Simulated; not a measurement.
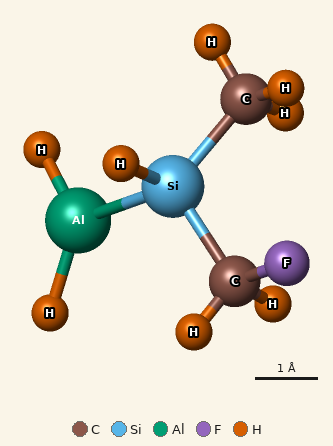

**Figure 1.** The input geometry (ball-and-stick view, seen at a tilt). Sticks mark near contacts. Bond lengths as drawn: Al–H 1.59 Å, Al–Si 2.47 Å, C–F 1.39 Å, C–H 1.09 to 1.10 Å, C–Si 1.88 to 1.90 Å and H–Si 1.50 Å.

## C₂H₈AlFSi: molecular dynamics (part 1 of 2)

The run: molecular dynamics of C₂H₈AlFSi, SMILES C[SiH]([AlH2])CF. Method and program: RKS PBE/6-31G*.

The geometry comes from this level: PBE0-D4/def2-TZVP.

### Input file
```yaml
crystal:
  periodic: [false, false, false]
  atoms:
    - {symbol: C, position_ang: [-1.414471, -0.944861, 0.633205]}
    - {symbol: Si, position_ang: [0.079110, 0.180988, 0.448131]}
    - {symbol: Al, position_ang: [2.179121, -0.980896, -0.114907]}
    - {symbol: C, position_ang: [-0.303865, 1.519599, -0.849606]}
    - {symbol: F, position_ang: [-1.472828, 2.206311, -0.522600]}
    - {symbol: H, position_ang: [-2.299139, -0.352349, 0.877348]}
    - {symbol: H, position_ang: [-1.616487, -1.492521, -0.290247]}
    - {symbol: H, position_ang: [-1.258232, -1.674391, 1.430596]}
    - {symbol: H, position_ang: [0.299773, 0.898579, 1.743652]}
    - {symbol: H, position_ang: [3.269012, -0.309557, -1.061267]}
    - {symbol: H, position_ang: [2.493092, -2.420173, 0.486422]}
    - {symbol: H, position_ang: [0.509144, 2.250146, -0.919917]}
    - {symbol: H, position_ang: [-0.443730, 1.084423, -1.845910]}
basis:
  gaussian: {orbitals: "6-31G*"}
hamiltonian: {xc: {name: PBE}}
md: {timestep: 1 fs, n_steps: 50, ensemble: nvt_nose_hoover, temperature: 1000, initial_velocities: maxwell_boltzmann, seed: 452}
```

Hardware: 4 threads of Arm Neoverse V2, 23 GiB of memory available, shared host.

Run as:
```bash
dft run in.yaml --threads 4 --pin off --events-out ev --progress --plain --max-ram 10444MiB
```

### Log
```
Functional definition: PBE
  name "PBE"
  cite "Perdew, Burke & Ernzerhof, Phys. Rev. Lett. 77, 3865 (1996) doi:10.1103/PhysRevLett.77.3865"
  parent pbe
  parameter kappa = 0.804
  parameter beta = 0.06672455060314922
  exchange = pbe_x(kappa = kappa, mu = beta*pi^2/3)
  correlation = pbe_c(beta = beta)
1228 factors; their error is unknown
mean field evaluation 1: about -19372.1485 eV, gradient 5.8e1 eV
mean field evaluation 2: about -19356.8939 eV, gradient 8.8e1 eV
mean field evaluation 4: about -19380.4212 eV, gradient 4.3e0 eV
mean field evaluation 8: about -19380.4739 eV, gradient 1.4e-1 eV
mean field evaluation 16: about -19380.3904 eV, gradient 1.3e-4 eV
mean field -19380.39038222 eV, -712.2162100461 hartree, gradient 6.5e-5 eV, S^2 0.000000; 0 other end points of the search recorded, 0 dependent functions left out
the calculation of the forces begins
reference -19380.39042923 eV, -712.2162117736 hartree; 28, 28 occupied and 71, 71 virtual orbitals, 1228 factors
md step     0: t =     0.00 fs  T =  1000.0 K  F+E_penalty+E_count = -19380.39038222 eV  E_kin = 1.421860 eV  conserved = -19378.96852223 eV  (27 SCF iters)
these checks for a lower state are left out or cut short: starts, cluster_reference, orbital_swaps, neighbouring_geometries, increment
1228 factors; their error is unknown
mean field -19380.27230355 eV, -712.2118707351 hartree, gradient 5.7e-6 eV, S^2 0.000000; 0 other end points of the search recorded, 0 dependent functions left out
the calculation of the forces begins
reference -19380.27235025 eV, -712.2118724513 hartree; 28, 28 occupied and 71, 71 virtual orbitals, 1228 factors
md step     1: t =     1.00 fs  T =   922.7 K  F+E_penalty+E_count = -19380.27230355 eV  E_kin = 1.311902 eV  conserved = -19378.96040457 eV  (28 SCF iters)
[... from here on the SCF iterations and repeated set-up lines of each step are left out, up to the last step ...]
md step     2: t =     2.00 fs  T =   790.1 K  F+E_penalty+E_count = -19380.07224433 eV  E_kin = 1.123360 eV  conserved = -19378.94890947 eV  (28 SCF iters)
md step     3: t =     3.00 fs  T =   705.6 K  F+E_penalty+E_count = -19379.95275113 eV  E_kin = 1.003245 eV  conserved = -19378.94959337 eV  (28 SCF iters)
md step     4: t =     4.00 fs  T =   674.8 K  F+E_penalty+E_count = -19379.91423907 eV  E_kin = 0.959443 eV  conserved = -19378.95499765 eV  (28 SCF iters)
md step     5: t =     5.00 fs  T =   649.4 K  F+E_penalty+E_count = -19379.87875131 eV  E_kin = 0.923328 eV  conserved = -19378.95579602 eV  (30 SCF iters)
md step     6: t =     6.00 fs  T =   611.5 K  F+E_penalty+E_count = -19379.82378684 eV  E_kin = 0.869450 eV  conserved = -19378.95493554 eV  (30 SCF iters)
md step     7: t =     7.00 fs  T =   567.0 K  F+E_penalty+E_count = -19379.75946584 eV  E_kin = 0.806162 eV  conserved = -19378.95417950 eV  (30 SCF iters)
md step     8: t =     8.00 fs  T =   529.0 K  F+E_penalty+E_count = -19379.70275571 eV  E_kin = 0.752182 eV  conserved = -19378.95177347 eV  (30 SCF iters)
md step     9: t =     9.00 fs  T =   521.2 K  F+E_penalty+E_count = -19379.69040557 eV  E_kin = 0.741052 eV  conserved = -19378.95093512 eV  (30 SCF iters)
md step    10: t =    10.00 fs  T =   543.8 K  F+E_penalty+E_count = -19379.72822995 eV  E_kin = 0.773238 eV  conserved = -19378.95703377 eV  (29 SCF iters)
md step    11: t =    11.00 fs  T =   542.8 K  F+E_penalty+E_count = -19379.73110078 eV  E_kin = 0.771807 eV  conserved = -19378.96187532 eV  (28 SCF iters)
md step    12: t =    12.00 fs  T =   481.3 K  F+E_penalty+E_count = -19379.63707288 eV  E_kin = 0.684340 eV  conserved = -19378.95589075 eV  (28 SCF iters)
md step    13: t =    13.00 fs  T =   417.1 K  F+E_penalty+E_count = -19379.53545282 eV  E_kin = 0.593052 eV  conserved = -19378.94613061 eV  (28 SCF iters)
md step    14: t =    14.00 fs  T =   434.7 K  F+E_penalty+E_count = -19379.56163804 eV  E_kin = 0.618032 eV  conserved = -19378.94794960 eV  (28 SCF iters)
md step    15: t =    15.00 fs  T =   521.9 K  F+E_penalty+E_count = -19379.69333120 eV  E_kin = 0.742062 eV  conserved = -19378.95638063 eV  (29 SCF iters)
md step    16: t =    16.00 fs  T =   601.6 K  F+E_penalty+E_count = -19379.80862674 eV  E_kin = 0.855383 eV  conserved = -19378.95933367 eV  (29 SCF iters)
md step    17: t =    17.00 fs  T =   633.8 K  F+E_penalty+E_count = -19379.85227213 eV  E_kin = 0.901192 eV  conserved = -19378.95831813 eV  (29 SCF iters)
md step    18: t =    18.00 fs  T =   623.4 K  F+E_penalty+E_count = -19379.83458874 eV  E_kin = 0.886387 eV  conserved = -19378.95667684 eV  (29 SCF iters)
md step    19: t =    19.00 fs  T =   593.7 K  F+E_penalty+E_count = -19379.78747301 eV  E_kin = 0.844221 eV  conserved = -19378.95299111 eV  (29 SCF iters)
md step    20: t =    20.00 fs  T =   586.6 K  F+E_penalty+E_count = -19379.77243539 eV  E_kin = 0.834117 eV  conserved = -19378.94935330 eV  (29 SCF iters)
md step    21: t =    21.00 fs  T =   630.1 K  F+E_penalty+E_count = -19379.83756325 eV  E_kin = 0.895954 eV  conserved = -19378.95405420 eV  (29 SCF iters)
md step    22: t =    22.00 fs  T =   680.4 K  F+E_penalty+E_count = -19379.91520676 eV  E_kin = 0.967503 eV  conserved = -19378.96173942 eV  (29 SCF iters)
md step    23: t =    23.00 fs  T =   673.8 K  F+E_penalty+E_count = -19379.90156789 eV  E_kin = 0.958090 eV  conserved = -19378.95922349 eV  (28 SCF iters)
md step    24: t =    24.00 fs  T =   632.8 K  F+E_penalty+E_count = -19379.83326466 eV  E_kin = 0.899818 eV  conserved = -19378.95090547 eV  (29 SCF iters)
md step    25: t =    25.00 fs  T =   622.6 K  F+E_penalty+E_count = -19379.81970745 eV  E_kin = 0.885309 eV  conserved = -19378.95357339 eV  (28 SCF iters)
md step    26: t =    26.00 fs  T =   623.8 K  F+E_penalty+E_count = -19379.82652126 eV  E_kin = 0.886998 eV  conserved = -19378.96047159 eV  (29 SCF iters)
md step    27: t =    27.00 fs  T =   575.1 K  F+E_penalty+E_count = -19379.75409633 eV  E_kin = 0.817716 eV  conserved = -19378.95910399 eV  (29 SCF iters)
md step    28: t =    28.00 fs  T =   478.9 K  F+E_penalty+E_count = -19379.61035731 eV  E_kin = 0.680932 eV  conserved = -19378.95377622 eV  (29 SCF iters)
md step    29: t =    29.00 fs  T =   383.9 K  F+E_penalty+E_count = -19379.47032723 eV  E_kin = 0.545801 eV  conserved = -19378.95027695 eV  (29 SCF iters)
md step    30: t =    30.00 fs  T =   330.8 K  F+E_penalty+E_count = -19379.39214077 eV  E_kin = 0.470409 eV  conserved = -19378.94870729 eV  (30 SCF iters)
md step    31: t =    31.00 fs  T =   342.0 K  F+E_penalty+E_count = -19379.40642991 eV  E_kin = 0.486256 eV  conserved = -19378.94836987 eV  (29 SCF iters)
md step    32: t =    32.00 fs  T =   414.8 K  F+E_penalty+E_count = -19379.51411130 eV  E_kin = 0.589819 eV  conserved = -19378.95393646 eV  (29 SCF iters)
md step    33: t =    33.00 fs  T =   492.3 K  F+E_penalty+E_count = -19379.63052801 eV  E_kin = 0.700016 eV  conserved = -19378.96197167 eV  (29 SCF iters)
md step    34: t =    34.00 fs  T =   506.6 K  F+E_penalty+E_count = -19379.64616939 eV  E_kin = 0.720374 eV  conserved = -19378.95933115 eV  (29 SCF iters)
md step    35: t =    35.00 fs  T =   477.6 K  F+E_penalty+E_count = -19379.59494698 eV  E_kin = 0.679128 eV  conserved = -19378.95147653 eV  (29 SCF iters)
md step    36: t =    36.00 fs  T =   466.4 K  F+E_penalty+E_count = -19379.57881314 eV  E_kin = 0.663132 eV  conserved = -19378.95344863 eV  (30 SCF iters)
md step    37: t =    37.00 fs  T =   464.7 K  F+E_penalty+E_count = -19379.57803204 eV  E_kin = 0.660681 eV  conserved = -19378.95727650 eV  (30 SCF iters)
md step    38: t =    38.00 fs  T =   440.9 K  F+E_penalty+E_count = -19379.53969853 eV  E_kin = 0.626960 eV  conserved = -19378.95483871 eV  (31 SCF iters)
md step    39: t =    39.00 fs  T =   411.5 K  F+E_penalty+E_count = -19379.49206914 eV  E_kin = 0.585087 eV  conserved = -19378.95120228 eV  (30 SCF iters)
md step    40: t =    40.00 fs  T =   409.3 K  F+E_penalty+E_count = -19379.48659572 eV  E_kin = 0.581975 eV  conserved = -19378.95095731 eV  (29 SCF iters)
md step    41: t =    41.00 fs  T =   441.2 K  F+E_penalty+E_count = -19379.53144879 eV  E_kin = 0.627362 eV  conserved = -19378.95269499 eV  (29 SCF iters)
md step    42: t =    42.00 fs  T =   496.0 K  F+E_penalty+E_count = -19379.60724302 eV  E_kin = 0.705188 eV  conserved = -19378.95324764 eV  (29 SCF iters)
md step    43: t =    43.00 fs  T =   562.8 K  F+E_penalty+E_count = -19379.70228158 eV  E_kin = 0.800282 eV  conserved = -19378.95619654 eV  (29 SCF iters)
md step    44: t =    44.00 fs  T =   608.0 K  F+E_penalty+E_count = -19379.76847509 eV  E_kin = 0.864452 eV  conserved = -19378.96162501 eV  (29 SCF iters)
md step    45: t =    45.00 fs  T =   588.1 K  F+E_penalty+E_count = -19379.73371320 eV  E_kin = 0.836237 eV  conserved = -19378.95863332 eV  (29 SCF iters)
md step    46: t =    46.00 fs  T =   528.7 K  F+E_penalty+E_count = -19379.63778918 eV  E_kin = 0.751678 eV  conserved = -19378.95066232 eV  (30 SCF iters)
md step    47: t =    47.00 fs  T =   493.5 K  F+E_penalty+E_count = -19379.58518542 eV  E_kin = 0.701652 eV  conserved = -19378.95126889 eV  (29 SCF iters)
md step    48: t =    48.00 fs  T =   483.8 K  F+E_penalty+E_count = -19379.57263334 eV  E_kin = 0.687892 eV  conserved = -19378.95559954 eV  (30 SCF iters)
md step    49: t =    49.00 fs  T =   463.4 K  F+E_penalty+E_count = -19379.53992226 eV  E_kin = 0.658930 eV  conserved = -19378.95495513 eV  (29 SCF iters)
these checks for a lower state are left out or cut short: starts, cluster_reference, orbital_swaps, neighbouring_geometries, increment
1228 factors; their error is unknown
mean field -19379.48832005 eV, -712.1830598728 hartree, gradient 9.6e-6 eV, S^2 0.000000; 0 other end points of the search recorded, 0 dependent functions left out
the calculation of the forces begins
reference -19379.48836635 eV, -712.1830615745 hartree; 28, 28 occupied and 71, 71 virtual orbitals, 1228 factors
1228 factors; their error is unknown
mean field evaluation 416: about -19376.9891 eV, gradient 2.6e1 eV
mean field -19379.48832005 eV, -712.1830598728 hartree, gradient 1.2e-5 eV, S^2 0.000000; 1 other end points of the search recorded, 0 dependent functions left out
the calculation of the forces begins
reference -19379.48836635 eV, -712.1830615745 hartree; 28, 28 occupied and 71, 71 virtual orbitals, 1228 factors
md step    50: t =    50.00 fs  T =   431.3 K  F+E_penalty+E_count = -19379.48832005 eV  E_kin = 0.613301 eV  conserved = -19378.95199030 eV  (30 SCF iters)
```

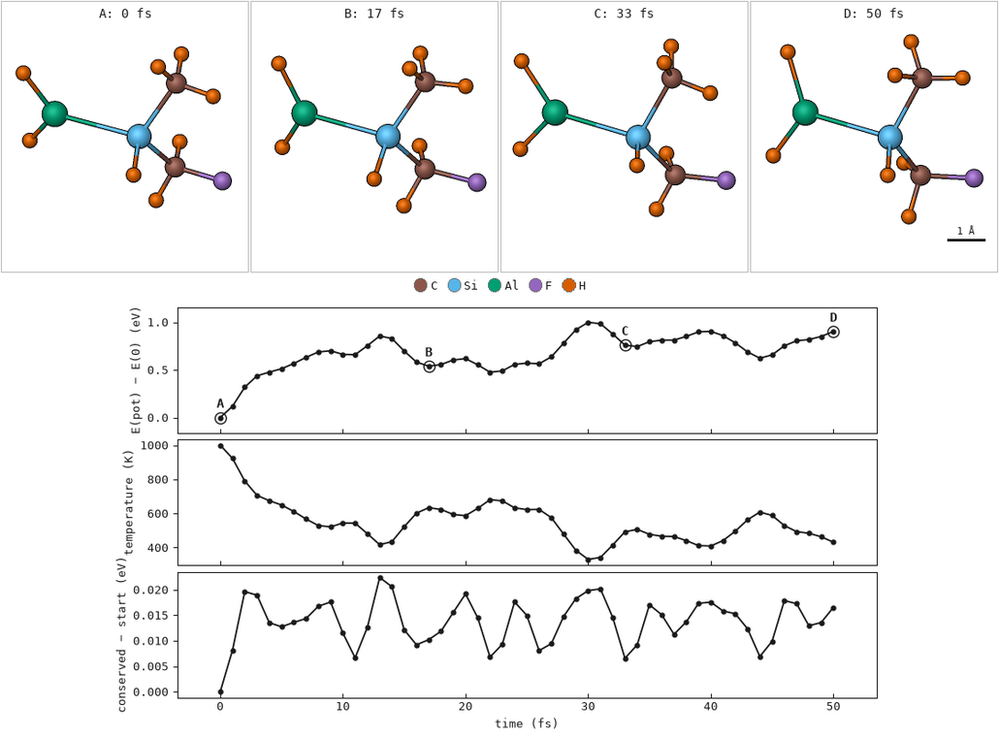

**Figure 2.** Frames of the molecular dynamics (ball-and-stick, seen at a tilt) above the curves, on which the letters mark them. The trajectory kept here has 51 frames over 50 fs. The temperature starts at 1000 K, ranges from 331 to 1000 K and averages 482 K over the second half. The potential energy ends 0.902 eV above its first value. The conserved quantity stays within 0.022 eV. After an unweighted best fit of the last frame on the first, the root-mean-square displacement is 0.52 Å, and H11 has moved furthest (0.97 Å).

```
Total energy: -19379.48836635 eV, -712.1830615745 hartree
Atom 0 at    -1.373492    -1.153247     0.767514 Å, force     1.570302    -1.265949     1.004634 eV/Å
Atom 1 at     0.016860     0.160821     0.667763 Å, force     0.132374     0.949149    -1.085974 eV/Å
Atom 2 at     2.143975    -0.981043    -0.278640 Å, force    -0.034663     0.006994     0.171346 eV/Å
Atom 3 at    -0.179641     1.701004    -0.644926 Å, force     0.539614     1.195990    -0.173006 eV/Å
Atom 4 at    -1.482838     2.271280    -0.892617 Å, force     0.972321    -1.029041     0.295314 eV/Å
Atom 5 at    -2.430858    -0.844109     0.853969 Å, force     0.332047    -0.024146     0.482186 eV/Å
Atom 6 at    -1.303918    -2.055485     0.119983 Å, force    -0.025330     0.722138    -0.584980 eV/Å
Atom 7 at    -0.868259    -1.653577     1.690114 Å, force    -1.558103     0.675512    -0.362159 eV/Å
Atom 8 at     0.170678     0.830734     2.066991 Å, force    -0.148429    -0.415372    -0.672182 eV/Å
Atom 9 at     3.458047    -0.004386    -0.768488 Å, force    -0.724551    -0.724168     0.224919 eV/Å
Atom 10 at     2.070536    -2.683481    -0.438566 Å, force     0.209585     1.028604     0.010233 eV/Å
Atom 11 at     0.432530     2.601373    -0.249480 Å, force    -0.458536    -1.231838    -0.264503 eV/Å
Atom 12 at     0.320039     1.455904    -1.655869 Å, force    -0.806631     0.112127     0.954171 eV/Å
Dipole moment:     0.197872    -0.291347     0.104115 e Å
```

### Trajectory as extended XYZ (Å, eV, eV/Å), 16 of the 51 frames kept, from step=0 to step=50
```
13
Properties=species:S:1:pos:R:3:forces:R:3 step=0 time_fs=0.0 energy=-19380.39038 temperature=1000.0
C    -1.4145   -0.9449    0.6332   -0.0059  -0.0187   0.0394
Si    0.0791    0.1810    0.4481    0.3353  -0.0964  -0.0664
Al    2.1791   -0.9809   -0.1149   -0.1696   0.0875   0.0743
C    -0.3039    1.5196   -0.8496    0.0084   0.0332  -0.0083
F    -1.4728    2.2063   -0.5226   -0.4875   0.2210   0.2243
H    -2.2991   -0.3523    0.8773   -0.2938   0.1899   0.0705
H    -1.6165   -1.4925   -0.2902   -0.0810  -0.1848  -0.2912
H    -1.2582   -1.6744    1.4306    0.0260  -0.2461   0.2548
H     0.2998    0.8986    1.7437    0.0128   0.1281   0.2194
H     3.2690   -0.3096   -1.0613    0.1792   0.0892  -0.1490
H     2.4931   -2.4202    0.4864    0.0713  -0.2270   0.0802
H     0.5091    2.2501   -0.9199    0.3701   0.2159  -0.0629
H    -0.4437    1.0844   -1.8459    0.0348  -0.1919  -0.3852
13
Properties=species:S:1:pos:R:3:forces:R:3 step=3 time_fs=3.0 energy=-19379.95275 temperature=705.6
C    -1.4166   -0.9420    0.6374    0.0192   0.5844  -1.4140
Si    0.0803    0.1689    0.4662    0.5563   0.7365   0.6366
Al    2.1857   -0.9853   -0.1250   -1.2067   0.5234   0.2868
C    -0.3089    1.4987   -0.8126    1.4297   2.3811  -0.4735
F    -1.4931    2.2356   -0.5611    0.2974  -0.2879   0.2528
H    -2.3505   -0.4269    0.8352   -0.3686   0.2495   0.3299
H    -1.5582   -1.5698   -0.2514    0.0006   0.1444  -0.4369
H    -1.1512   -1.6349    1.3673    0.0737  -1.5118   2.0641
H     0.4472    0.9803    1.7916   -0.4753  -0.6462  -0.8049
H     3.1895   -0.2761   -1.0281    0.9022   0.4902  -0.6870
H     2.4070   -2.3990    0.4157    0.3059  -1.0585   0.3788
H     0.6072    2.2618   -0.8560   -1.4780  -1.0984   0.2172
H    -0.3799    1.1651   -1.8513   -0.0565  -0.5066  -0.3498
```

Timing: the run behind this (13 atoms in its input) took 49 s (wall time) on 4 threads of Arm Neoverse V2. The machine was shared with other jobs. The program was a development build.
